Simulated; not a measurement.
**Ti6ClO12: geometry relaxation (part 5 of 5)**

The same run, continued: Ti6ClO12 (slab, 19 atoms in the cell); DFT PBE+D3(BJ), scalar-relativistic, plane waves, PAW, spin-polarised; cutoff 420 eV, 9×4×1 k-mesh, Gaussian smearing of 0.05 eV, collinear spins. The structure derives from an entry of the Crystallography Open Database. The input holds or restrains some coordinates.

Geometry of the input (Å; fractional positions):
```
2.9543  0.0000  0.0000
0.0000  6.5169  0.0000
0.0000  0.0000  28.0666
O  0.0000  0.0000  0.3029
Ti 0.0000  0.5000  0.3483
Ti 0.5000  0.0000  0.3483
O  0.5000  0.3044  0.3483
O  0.5000  0.6956  0.3483
O  0.0000  0.0000  0.3937
O  0.0000  0.5000  0.4189
Ti 0.0000  0.0000  0.4661
Ti 0.5000  0.5000  0.4626
O  0.5000  0.7979  0.4641
O  0.5000  0.2021  0.4641
O  0.0000  0.5000  0.5100
O  0.0000  0.0000  0.5336
Ti 0.0000  0.5000  0.5750
Ti 0.5000  0.0000  0.5862
O  0.5000  0.3135  0.5863
O  0.5000  0.6865  0.5863
O  0.0000  0.0000  0.6248
Cl 0.5000  0.3135  0.6468
```

## Trajectory as extended XYZ, continued
```
19
Lattice="2.9543 0.0000 0.0000 0.0000 6.5169 0.0000 0.0000 0.0000 28.0666" Properties=species:S:1:pos:R:3:forces:R:3 step=17 energy=-22911.89122 accepted=F
O     0.0000    0.0000    8.5000    0.0000  -0.0060   1.4378
Ti    0.0000    3.2585    9.7749    0.0000  -0.0124   3.0206
Ti    1.4771    0.0000    9.7749    0.0000   0.0088  -1.9785
O     1.4771    1.9836    9.7749    0.0000   1.8572  -0.8978
O     1.4771    4.5333    9.7749    0.0000  -1.8539  -0.9038
O     0.0000    0.0000   11.0497    0.0000   0.0166   0.7861
O     0.0000    3.2585   11.7585    0.0000   0.0446  -1.2588
Ti    0.0000    0.1227   13.1443    0.0000  -0.1242  -0.1026
Ti    1.4771    3.3941   13.0195    0.0000  -0.0926  -0.2096
O     1.4771    5.2188   13.0331    0.0000   0.2136   0.0491
O     1.4771    1.3215   13.0360    0.0000  -0.0402  -0.0363
O     0.0000    3.2606   14.3158    0.0000   0.0132   0.2227
O     0.0000    0.0405   14.9878    0.0000  -0.0678   0.1284
Ti    0.0000    3.2868   16.1809    0.0000  -0.0311  -0.2535
Ti    1.4771    0.0450   16.4971    0.0000  -0.1294  -0.2793
O     1.4771    2.0359   16.4052    0.0000   0.0691   0.0573
O     1.4771    4.4996   16.3542    0.0000   0.1761   0.0408
O     0.0000   -0.0033   17.5535    0.0000  -0.0023   0.1481
Cl    1.4771    3.4827   19.3550    0.0000  -0.0393   0.0293
19
Lattice="2.9543 0.0000 0.0000 0.0000 6.5169 0.0000 0.0000 0.0000 28.0666" Properties=species:S:1:pos:R:3:forces:R:3 step=19 energy=-22911.90059 accepted=F
O     0.0000    0.0000    8.5000    0.0000  -0.0059   1.4602
Ti    0.0000    3.2585    9.7749    0.0000  -0.0116   2.9514
Ti    1.4771    0.0000    9.7749    0.0000   0.0090  -2.0386
O     1.4771    1.9836    9.7749    0.0000   1.8752  -0.8864
O     1.4771    4.5333    9.7749    0.0000  -1.8741  -0.8922
O     0.0000    0.0000   11.0497    0.0000   0.0137   0.7957
O     0.0000    3.2585   11.7585    0.0000  -0.0091  -1.3304
Ti    0.0000    0.1071   13.1385    0.0000  -0.0994   0.0230
Ti    1.4771    3.3848   13.0093    0.0000  -0.0454  -0.0170
O     1.4771    5.2154   13.0207    0.0000   0.0755   0.0173
O     1.4771    1.3111   13.0408    0.0000   0.0538  -0.0230
O     0.0000    3.2665   14.3142    0.0000  -0.0131   0.0085
O     0.0000   -0.0082   14.9876    0.0000   0.0037  -0.0549
Ti    0.0000    3.2463   16.1695    0.0000   0.0263   0.0105
Ti    1.4771   -0.0100   16.4862    0.0000  -0.0390   0.0345
O     1.4771    2.0090   16.3819    0.0000   0.0555  -0.0601
O     1.4771    4.4781   16.3865    0.0000  -0.0186  -0.0652
O     0.0000   -0.0163   17.5549    0.0000   0.0138  -0.0377
Cl    1.4771    3.2796   19.3035    0.0000  -0.0103   0.1043
19
Lattice="2.9543 0.0000 0.0000 0.0000 6.5169 0.0000 0.0000 0.0000 28.0666" Properties=species:S:1:pos:R:3:forces:R:3 step=21 energy=-22911.90461 accepted=F
O     0.0000    0.0000    8.5000    0.0000  -0.0066   1.4739
Ti    0.0000    3.2585    9.7749    0.0000  -0.0143   2.9498
Ti    1.4771    0.0000    9.7749    0.0000   0.0102  -2.0863
O     1.4771    1.9836    9.7749    0.0000   1.8754  -0.8842
O     1.4771    4.5333    9.7749    0.0000  -1.8724  -0.8890
O     0.0000    0.0000   11.0497    0.0000  -0.0047   0.8193
O     0.0000    3.2585   11.7585    0.0000  -0.0033  -1.3396
Ti    0.0000    0.1074   13.1334    0.0000  -0.0376   0.0270
Ti    1.4771    3.3886   13.0084    0.0000  -0.1543  -0.0173
O     1.4771    5.2102   13.0230    0.0000   0.1902   0.0091
O     1.4771    1.3093   13.0328    0.0000   0.0122   0.0019
O     0.0000    3.2628   14.3142    0.0000   0.0000  -0.0229
O     0.0000   -0.0031   14.9845    0.0000   0.0064  -0.0782
Ti    0.0000    3.2548   16.1668    0.0000  -0.0200  -0.0158
Ti    1.4771   -0.0052   16.4807    0.0000   0.0042   0.0193
O     1.4771    2.0212   16.3799    0.0000  -0.0019  -0.0022
O     1.4771    4.4861   16.3810    0.0000   0.0138   0.0003
O     0.0000   -0.0070   17.5483    0.0000   0.0069  -0.0033
Cl    1.4771    3.2718   19.3644    0.0000  -0.0043   0.0383
19
Lattice="2.9543 0.0000 0.0000 0.0000 6.5169 0.0000 0.0000 0.0000 28.0666" Properties=species:S:1:pos:R:3:forces:R:3 step=23 energy=-22911.90800
O     0.0000    0.0000    8.5000    0.0000  -0.0054   1.4808
Ti    0.0000    3.2585    9.7749    0.0000  -0.0119   2.9015
Ti    1.4771    0.0000    9.7749    0.0000   0.0086  -2.1061
O     1.4771    1.9836    9.7749    0.0000   1.8887  -0.8773
O     1.4771    4.5333    9.7749    0.0000  -1.8863  -0.8812
O     0.0000    0.0000   11.0497    0.0000   0.0003   0.8162
O     0.0000    3.2585   11.7585    0.0000   0.0045  -1.3404
Ti    0.0000    0.0894   13.1316    0.0000  -0.0002   0.0090
Ti    1.4771    3.3646   13.0060    0.0000   0.0037   0.0031
O     1.4771    5.2139   13.0238    0.0000  -0.0031  -0.0001
O     1.4771    1.3138   13.0323    0.0000   0.0032  -0.0020
O     0.0000    3.2653   14.3133    0.0000  -0.0007  -0.0055
O     0.0000   -0.0002   14.9826    0.0000  -0.0017  -0.0058
Ti    0.0000    3.2560   16.1648    0.0000  -0.0025   0.0087
Ti    1.4771   -0.0037   16.4808    0.0000   0.0034   0.0038
O     1.4771    2.0254   16.3832    0.0000   0.0000   0.0010
O     1.4771    4.4880   16.3895    0.0000   0.0039  -0.0044
O     0.0000    0.0001   17.5478    0.0000  -0.0016  -0.0027
Cl    1.4771    3.2641   19.4154    0.0000  -0.0028   0.0014
```

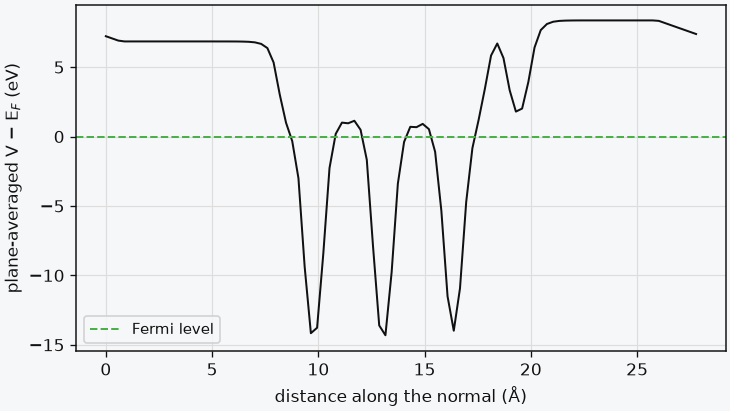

Figure 1. Plane average of the electrostatic potential energy of an electron across the cell, from the Fermi level. The vacuum level lies 8.36 eV above the Fermi level on the upper side and 6.85 eV on the lower.

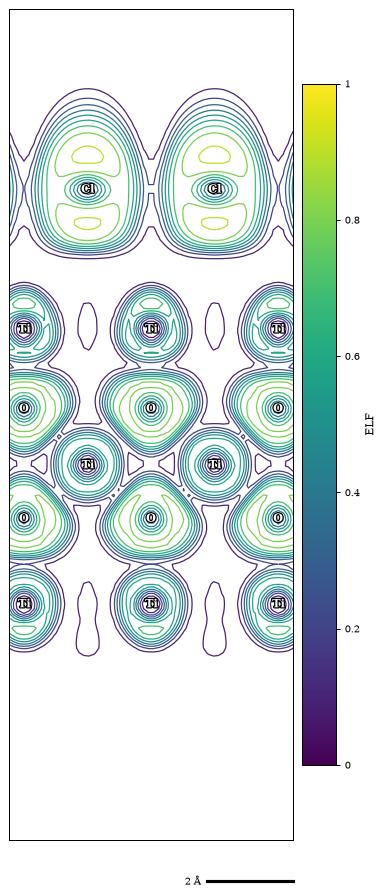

Figure 2. Electron localisation function on the (010) plane of the calculation cell, a cut from vacuum to vacuum. The section cuts through Ti, O and Cl sites. Ti–O (1.85 Å): the ELF is about 0.25 at the midpoint; a polar contact without a shared pair, in a metal. Ti–O (1.94 Å): the ELF is about 0.20 at the midpoint; no shared pair; the contact is polar. Ti–O (1.98 Å): the ELF is about 0.20 at the midpoint; no shared pair; the contact is polar. The strong features right at Ti lie inside the PAW spheres (semicore, d or f shells) and say nothing about bonding. The fields are those of the smooth PAW valence density.

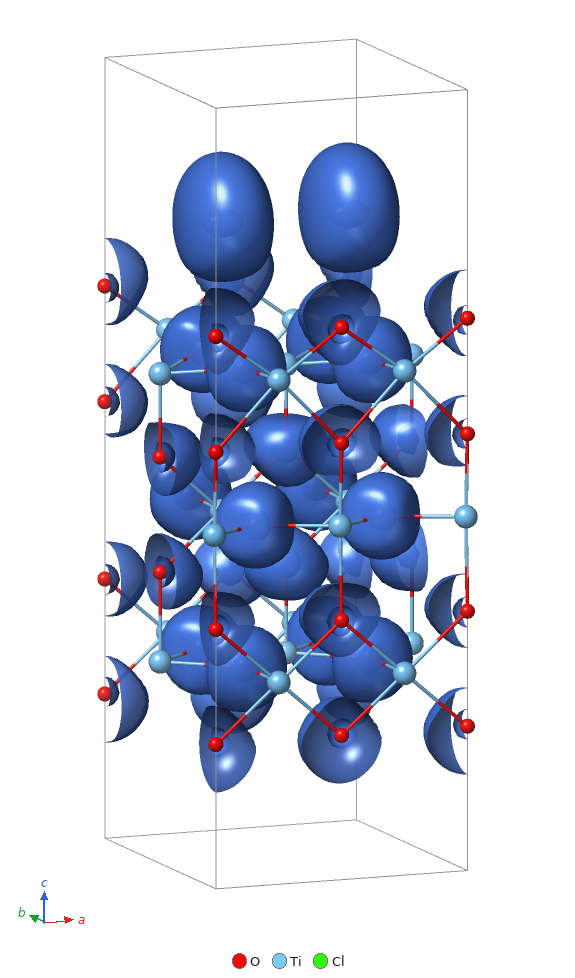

Figure 3. Isosurface of the ELF at 0.65 (blue), seen slightly off an axis. Core shells and regions of very low density are left out. Sticks mark near contacts. Profiles from the grid: Ti–O (1.82 Å): the ELF is about 0.25 at the midpoint; no shared pair; the contact is polar.

A run of the PBE+D3(BJ) relaxation behind this (19 atoms in its input) took 18 min of wall time on 4 threads of Intel Xeon 6975P-C (Granite Rapids), with a peak memory of 2.3 GiB. Launch command: `dft run input.yaml --threads 4 --pin off --max-ram 10240MiB --backend cpu --events-out ev --progress --plain --runs-dir out`. The host was shared, so the time is rough. The program was a development build.
